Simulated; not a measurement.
# Which axis? Three views of Li₃P

Li₃P (space group P6₃/mmc, No. 194), a = 4.200 Å and c = 7.508 Å. The picture shows the structure after relaxing cell and atoms with PBEsol.

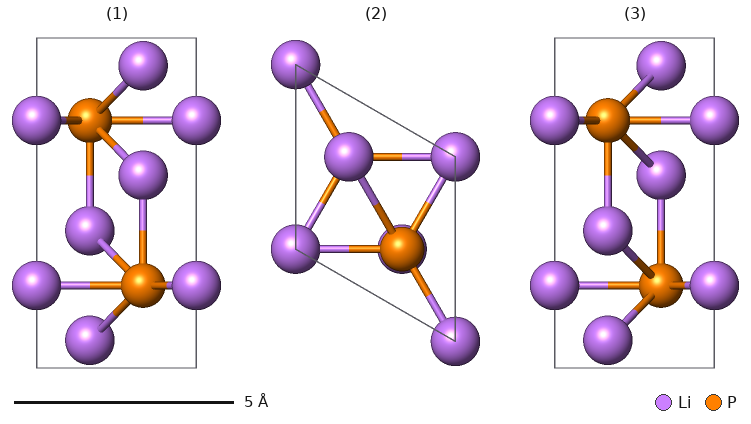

**Which panel looks down c?** Panel (2). Down c the outline of a hexagonal cell is a rhombus with angles of 60° and 120°, 4.20 Å on a side. The other two show rectangles of 3.64 by 7.51 Å, since a and b make an angle of 120° and so one of them is seen foreshortened.

Atoms that lie behind one another merge in such a view: the 14 balls drawn show at 10 places down a, 10 places down b and 6 places down c.

Run time: 37 s on 1 thread of Arm Neoverse N1, shared host (cell relaxation, PBEsol, Li3P, 8 atoms, k-mesh 7×7×4, cutoff 420 eV).
